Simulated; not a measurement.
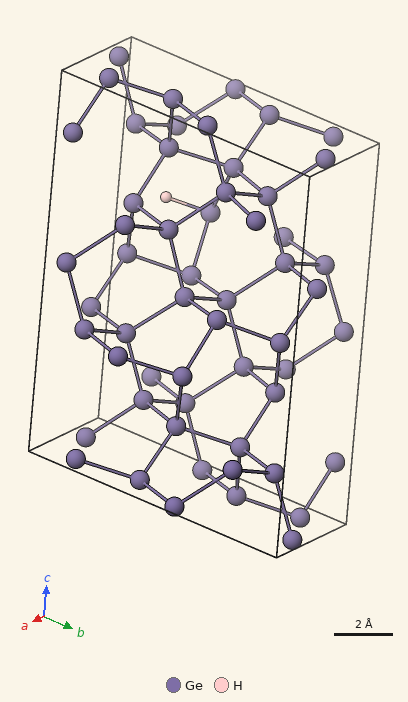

The structure (ball-and-stick view of the cell of the calculation, seen slightly off an axis).

# Ge48H: single-point calculation (part 1 of 2)

Ge48H (defect cell, 49 atoms in the cell), computed with DFT PBE, scalar-relativistic, plane waves, PAW, spin-polarised.

The structure derives from a Materials Project entry.

**The program's output**
```
Warning: checkpoint.read: spin seed differs: saved 3357015b0741…, current 4e2197ed297b…; the loaded state replaces the seed-built initial guess (but the starting_ns of a DFT+U solve that opens without the state's occupation matrices), so the run may converge into the producing seed's basin, or, where the symmetry group that follows from this deck's starting moments and starting_ns does not hold the saved magnetisation, lose that magnetisation at its first build. Where atoms have moved since the state was saved, this difference can also decide whether moments are moved with them. A self-consistent run of this deck without the state starts from its starting moments and, under a DFT+U term, its starting_ns
scf.n_extra_bands = 18 over 337 filled bands (N_el = 673.0): the run solves 355 bands
Engine: dft, x86_64-unknown-linux-gnu
Pseudopotentials: kind: paw
Pseudopotential: Ge, paw, valence charge 14, recommended cutoff 420 eV (normal), Ge.paw
Pseudopotential: H, paw, valence charge 1, recommended cutoff 420 eV (normal), H.paw
Functional definition: PBE
  parameter kappa = 0.804
  parameter beta = 0.06672455060314922
  exchange = pbe_x(kappa = kappa, mu = beta*pi^2/3)
  correlation = pbe_c(beta = beta)
Crystal: 49 atoms, lattice volume = 1096.000 Å³
Basis set: ecut = 420 eV, 21365 PW (Γ), exchange–correlation on 128×128×192 points (8 copies of the dense FFT grid, shifted against one another)
Bands: 355, of which v1, the nominal top of the filled ones, is band 337 counted from 1 (336 counted from 0)
Symmetry: 1 space group operations
Space group: P1 (ITA 1), of the structure as read, at distance tolerance 1.0e-4 Å
k-points: 8
Non-local potential: Ge, projectors of the file, l = 0: 2, l = 1: 2, l = 2: 3, l = 3: 1
Non-local potential: H, projectors of the file, l = 0: 2, l = 1: 1
PAW form: soft (Blöchl's): semilocal exchange-correlation on the pseudo side does not see the compensation charge
PAW one-centre angular grid: Ge, 590 points (default); XC on 64 Gauss nodes
PAW one-centre angular grid: H, 110 points (default); XC on 64 Gauss nodes
Initial density: read from a saved state, or passed on in memory by an earlier SCF of this step, an earlier step, the calling program or the single point that the run made first
Stability of the state it starts from, as read at its close in the collinear treatment: not read negative (Ritz values of 1 − χ₀K, real part plus size of imaginary part, from 0.77 to 0.80, by its mixing steps under no symmetry); its run was given moments
Initial wavefunctions: pseudopotential atomic-orbital guess
Functional: x = pbe(κ = 0.804, μ = 0.2195149727645171), c = pbe(β = 0.06672455060314922)
iter 1 solved again at ethr=1.96e-7 eV; its pass at ethr=3.10e-3 eV (dr2=1.32e-3 eV) is discarded
SCF iter   1: F=—  HF=-206172.370387 eV  |F-HF|=—  |Δ(HF+E_count)|=         —  Δρ=5.75e-7 (↑5.70e-7 ↓5.75e-7)  dr2=5.58e-9  dr2_m=5.94e-10  M=0.000 μB ∫|m|=0.000 μB  β_m=0.30  ethr=1.96e-7  ⟨swp⟩=3.0  Hψ=34770  notcnv=0
eigensolver tolerance schedule: the retry pair's looser diagonalisation over-reported the residual by 236637.79 of it (diagonalisation noise at an unbounded share of the residual, at the tolerance the schedule requests for it); recorded, not acted on — ethr = c·dr2/N_el stays at c = 1.0e-1
preconditioner: auto → Resta (q_TF=auto, 2.515 Å⁻¹)  ε∞=3.0  [insulator: Δε(μ)=0.223 eV  Ē_g=20.600 eV  σ=0.050 eV  W_gap=1.00  n_scr=300 (ndim 8)  ℏωp=29.1 eV  f_vac=0.065  D(μ)=0.04/eV (n_scr^D=0)  ε∞_Penn≈3.0]
spin=Collinear: Resta preconditioning applied to the charge; magnetization (m = ρ↑ − ρ↓) channel mixes plain (no charge-response kernel on spin).
SCF iter   2: F=—  HF=-206172.370841 eV  |F-HF|=—  |Δ(HF+E_count)|=   4.54e-4  Δρ=3.29e-7 (↑3.14e-7 ↓3.29e-7)  dr2=1.83e-9  dr2_m=3.72e-10  M=0.000 μB ∫|m|=0.000 μB  β_m=0.25  ethr=1.00e-12  ⟨swp⟩=5.4  Hψ=21540  notcnv=0
SCF iter   3: F=-206172.370841 eV  HF=-206172.370841 eV  |F-HF|=2.33e-10  |Δ(HF+E_count)|=  7.57e-10  Δρ=2.58e-7 (↑2.45e-7 ↓2.58e-7)  dr2=1.09e-9  dr2_m=3.01e-10  M=0.000 μB ∫|m|=0.000 μB  ethr=1.00e-12  ⟨swp⟩=1.0  Hψ=11428  notcnv=0
SCF 1 converged in 3 iterations: F = -206172.370841 eV  dr2 = 1.09e-9
  greatest PAW one-centre occupation: 0.998 electrons in one spin orbital (limit 2), on the Ge atom at site 44 (counted from 0), in its partial waves of l = 2
NSCF: frozen V_eff on 8 k-points
SCF converged after 3 iterations
Magnetization: 0.0000 μB (336.5000 up, 336.5000 down)
Absolute magnetization: 0.0000 μB (∫|ρ↑−ρ↓|, with the PAW one-centre terms)
Spin contamination: 0.0000 ħ² per cell (⟨S²⟩ above its minimum at these occupations)
Per-site moments (μB) at R_I (Å): [(7.837407552002249e-8, 1.0071670625549314), (3.4425727605084898e-9, 1.0108960333313621), (3.4899843426750255e-8, 1.0086030854682437), (3.431778665963299e-8, 1.0085903840457304), (7.790887248667204e-8, 1.0071342787772064), (5.129530463947945e-9, 1.0108842135823684), (3.4149223445494145e-8, 1.011489700982757), (-5.726200517432002e-7, 1.0049061128903443), (-9.335245568262085e-8, 1.021328748890803), (-6.170195235403793e-9, 1.0138028074845846), (-5.732074084938364e-7, 1.0048941729700593), (3.534262939578363e-8, 1.011455942391312), (-1.0650832150912919e-8, 1.0112909040648703), (5.022616799683e-8, 1.0108085105563274), (-1.1516093346089416e-9, 1.012230832517673), (-1.278301177639371e-9, 1.0123388713832813), (-9.79562371458255e-9, 1.011283666317846), (4.967411453748336e-8, 1.010827018198469), (-1.4596640032096341e-8, 1.0135358791059526), (3.184116004103423e-8, 1.0117466595065645), (8.306664521970839e-9, 1.013996399648256), (2.2946319237292476e-7, 1.0035820604242274), (3.3084314265362566e-8, 1.011749506201224), (-1.4344608378265462e-8, 1.0135589115351582), (2.8943213099357416e-8, 1.0123443342371339), (-7.49867081337434e-9, 1.0112909040648703), (-1.2647123748753708e-8, 1.0118176722003025), (-1.138257633697095e-8, 1.0118108752976982), (2.8089896101114183e-8, 1.0124174413292473), (-7.672637648937839e-9, 1.011283666317846), (2.530388644422957e-7, 1.010827018198469), (-2.5717673230104452e-8, 1.0129421175186428), (2.1358664209570188e-7, 1.005520160586599), (-1.2197432942654095e-8, 1.0135358791059526), (-2.5529414009112135e-8, 1.0129077691614763), (2.531507734456494e-7, 1.0108085105563274), (9.396036912158331e-8, 1.0071670625549314), (2.2223977379997906e-7, 1.0085236895598642), (9.635134855796012e-9, 1.010444031340749), (9.600411851224154e-9, 1.0103552322889644), (9.400933675834154e-8, 1.0071342787772064), (2.2052196222645136e-7, 1.0085623290245886), (1.6588917724045306e-8, 1.0146775433934894), (1.8727245818097762e-7, 1.0084022833192816), (2.2815877207232737e-7, 0.6907421273531477), (4.920675361773471e-8, 1.0141216615128532), (1.8745628885228367e-7, 1.008506626927533), (1.7190173660187706e-8, 1.0146268498376452), (-4.726171129774515e-6, 0.6907421273531477)]
Free energy (F): -206172.370841 eV
Harris-Foulkes:  -206172.370841 eV  (|F-HF|=2.33e-10)
Internal energy: -206172.370792 eV  (E = F + TS)
E sigma→0 (E₀):  -206172.370817 eV
Entropy (-TS):   -0.000050 eV (-0.001 meV/atom)
Fermi energy:    8.238135 eV
--- Per-component energies (eV) ---
  E_band       = -7226.593711
  E_kinetic    = 5362.724155
  E_local      = -118915.523548  (includes V_loc(G=0)·N_el)
  E_nonlocal   = 20090.253549
  E_hartree    = 52184.346686
  E_xc         = -3636.003939
  E_vxc        = -3112.603325  (∫ρ·V_xc dr)
  E_paw        = -96953.654482  (= ΣΔE_a)
  E_vpaw       = -15020.143575  (= ΣTr[D̂ρ^β])
  E_aug_tail   = 0.015546  (compensation charges beyond the density's cutoff)
  E_ewald      = -64304.528759
  E_smearing   = -0.000050  (= −TS)
  E_closure    = 0.000000  (closes the sum)
  Σ components = -206172.370841   (vs F -206172.370841, Δ=0.00e0)
--- Forces (eV/Å), atoms counted from 1 ---
  atom   1  Ge     0.00477520    -0.00293196     0.00045560
  atom   2  Ge    -0.00921414    -0.00334788     0.00358942
  atom   3  Ge    -0.00853497     0.00318419     0.00059332
  atom   4  Ge     0.00161618     0.00195941    -0.00028388
  atom   5  Ge     0.00075791    -0.00518139    -0.00003801
  atom   6  Ge     0.00265519     0.01182712     0.00398400
  atom   7  Ge     0.00879855     0.01471924     0.01604180
  atom   8  Ge    -0.00616049    -0.01647476    -0.00620935
  atom   9  Ge     0.02962802    -0.01705661     0.00511942
  atom  10  Ge     0.00727346    -0.00618489     0.00677589
  atom  11  Ge     0.00986515     0.00548518    -0.00428746
  atom  12  Ge    -0.00839485    -0.00996099     0.01829469
  atom  13  Ge    -0.00146037     0.01149671     0.00219240
  atom  14  Ge     0.01309427     0.01286828    -0.01045997
  atom  15  Ge    -0.00426700    -0.00295919    -0.00712468
  atom  16  Ge    -0.00107950     0.00719133    -0.00485682
  atom  17  Ge    -0.01090395    -0.00493994     0.00080337
  atom  18  Ge    -0.00511660    -0.01610649    -0.00804056
  atom  19  Ge    -0.01561424    -0.03226721    -0.00440605
  atom  20  Ge    -0.00690374     0.00598688    -0.00200545
  atom  21  Ge     0.00415920    -0.00291891     0.00295962
  atom  22  Ge     0.02150270    -0.01383912     0.02238100
  atom  23  Ge    -0.01008480     0.00357933    -0.00144829
  atom  24  Ge     0.02054549     0.02862848    -0.00513657
  atom  25  Ge    -0.00385054    -0.00360112     0.00098059
  atom  26  Ge    -0.00630091    -0.01298478    -0.00082274
  atom  27  Ge    -0.00872877    -0.00356659    -0.00203971
  atom  28  Ge     0.00219855     0.00557223    -0.00321322
  atom  29  Ge    -0.00104489     0.00303764    -0.00263229
  atom  30  Ge     0.00854938     0.01398757     0.00133411
  atom  31  Ge     0.00507519     0.01675453     0.01075291
  atom  32  Ge     0.01809418     0.01548478     0.00177163
  atom  33  Ge    -0.00637661     0.00428389    -0.02156601
  atom  34  Ge     0.00912496    -0.00488550     0.02322950
  atom  35  Ge    -0.00437048    -0.02390743     0.00439775
  atom  36  Ge    -0.01216449    -0.00926249     0.01094945
  atom  37  Ge    -0.00957644    -0.00079645    -0.01392581
  atom  38  Ge    -0.00575270     0.01086839    -0.00265006
  atom  39  Ge    -0.00858703    -0.00683217    -0.00677893
  atom  40  Ge    -0.00206176     0.01200641    -0.00641897
  atom  41  Ge    -0.00780464     0.01584015    -0.01296956
  atom  42  Ge    -0.00751677    -0.00803169    -0.00238400
  atom  43  Ge     0.00999324    -0.03017214    -0.00261686
  atom  44  Ge    -0.00861866     0.01927698    -0.00181901
  atom  45  Ge    -0.03290222     0.01644905    -0.00886806
  atom  46  Ge     0.01298097    -0.00333348    -0.00098355
  atom  47  Ge    -0.01872513     0.00167751    -0.00084206
  atom  48  Ge     0.03219001     0.00549169    -0.00286562
  atom  49  H      0.00923895    -0.00611405     0.01108695
  max |Σ_I F_I| component: 2.87e-7 eV/Å
--- Band table (eV; the first three rows and the last of 16) ---
  k-point 0 ↑: bands = ["-16.4241", "-16.4231", "-16.4197", "-16.4181", "-16.4141", "-16.4112", "-16.4076", "-16.4042", "-16.4036", "-16.4019", ... 145 levels left out ..., "-16.1446", "-16.1439", "-16.1429", "-16.1402", "-16.1397", "-16.1388", "-16.1359", "-16.1349", "-16.1335", "-16.1321", "-16.1286", "-16.1283", "-16.1259", "-16.1258", "-16.1243", "-16.1237", "-16.1209", "-16.1202", "-16.1192", "-16.1162", "-16.1145", "-16.1122", "-16.1121", "-16.1101", "-16.1077", "-16.1043", "-16.1006", "-16.1005", "-16.0980",
      "-16.0954", "-16.0936", "-16.0925", "-16.0900", "-16.0893", "-16.0883", "-16.0873", "-16.0842", "-16.0809", "-16.0776", "-16.0775", "-16.0762", "-16.0758", "-16.0741", "-16.0737", "-16.0719", "-16.0691", "-16.0674", "-16.0657", "-16.0654", "-16.0643", "-16.0641", "-16.0609", "-16.0603", "-16.0592", "-16.0588", "-16.0572", "-16.0565", "-16.0521", "-16.0497", "-16.0487", "-16.0466", "-16.0444", "-16.0438", "-16.0436", "-16.0429", "-16.0407", "-16.0355", "-16.0352", "-16.0342",
      "-16.0327", "-16.0290", "-16.0267", "-16.0260", "-16.0232", "-16.0182", "-16.0146", "-16.0143", "-16.0111", "-15.9730", "-15.9707", "-15.8585", "-15.8579", "-15.8436", "-15.8343", "-15.8298", "-4.2755", "-3.4106", "-3.3889", "-2.8099", "-2.7071", "-2.6918", "-2.6736", "-2.6733", "-2.6689", "-2.6366", "-2.5270", "-2.2909", "-2.1993", "-1.6845", "-1.6706", "-1.6521", "-1.6018", "-1.3959", "-1.3815", "-1.3638", "-1.3422", "-1.2970", "-1.2175", "-0.5927",
      "-0.1114", "0.3502", "0.6183", "0.6269", "0.6449", "0.6659", "0.6743", "0.8426", "0.9233", "0.9355", "0.9369", "1.0203", "1.8217", "2.2695", "2.3717", "2.3827", "2.3925", "2.4032", "2.4128", "2.4318", "2.5437", "3.3641", "3.5721", "3.8353", "4.0229", "4.0624", "4.1075", "4.1139", "4.7865", "4.9898", "5.0456", "5.0469", "5.0805", "5.2267", "5.2664", "5.3542", "5.4146", "5.4554", "5.6724", "5.7312",
      "5.7338", "5.7813", "5.7869", "5.7955", "5.8121", "5.8540", "5.8893", "5.9104", "5.9251", "5.9320", "5.9467", "5.9514", "5.9524", "5.9795", "5.9807", "6.0402", "6.0409", "6.0538", "6.1211", "6.1891", "6.2368", "6.2442", "6.8852", "6.9500", "7.0031", "7.0409", "7.0707", "7.0912", "7.1199", "7.5884", "8.3494", "8.4636", "8.5338", "8.6327", "8.7467", "9.0355", "9.0370", "9.0501", "9.0726", "9.4977",
      "9.9936", "10.1083", "10.2891", "10.4942", "10.5999", "10.6164", "10.6330", "10.7200", "10.7250", "10.7581", "10.7616"]
```

Time and hardware: the run behind this (49 atoms in its input, 3 SCF iterations) took 5.4 min of wall time on 8 threads of Intel Xeon Platinum 8259CL (Skylake/Cascade Lake), with a peak memory of 15 GiB. Launch command: `dft run input.yaml --threads 8 --pin off --max-ram 16384MiB --backend cpu --events-out ev --progress --plain --runs-dir out`. The host was shared with other jobs. The program was a development build.
